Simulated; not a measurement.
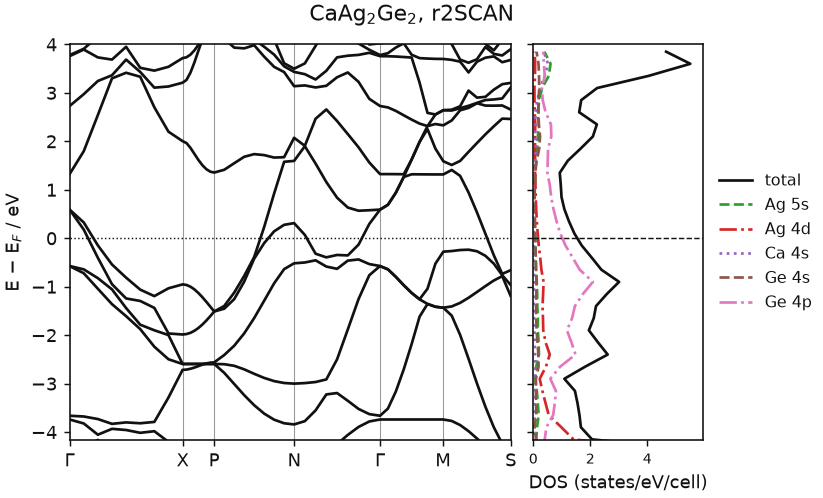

Band structure and density of states. Energies are counted from the Fermi level. The path runs straight from each named point to the next. The partial curves are projected on Löwdin-orthogonalised atomic shells; they sum to less than the total at higher energies, where shells without a projector contribute.

Calculation on CaAg2Ge2, space group I4/mmm (No. 139), 5 atoms in the cell.

Method: DFT with r2SCAN, PAW plane waves, no spin polarisation, 8×8×6 k mesh, 500 eV cutoff.

**Does this material conduct, going by its bands?**

A metal: 2 bands cross the Fermi level along this path.

**Which levels at M lie nearest to the Fermi level?**

At M the nearest levels lie 0.28 eV below and 1.32 eV above the Fermi level.

The run behind this (5 atoms in its input) took 88 s on one thread (processor not recorded). The program was a development build.
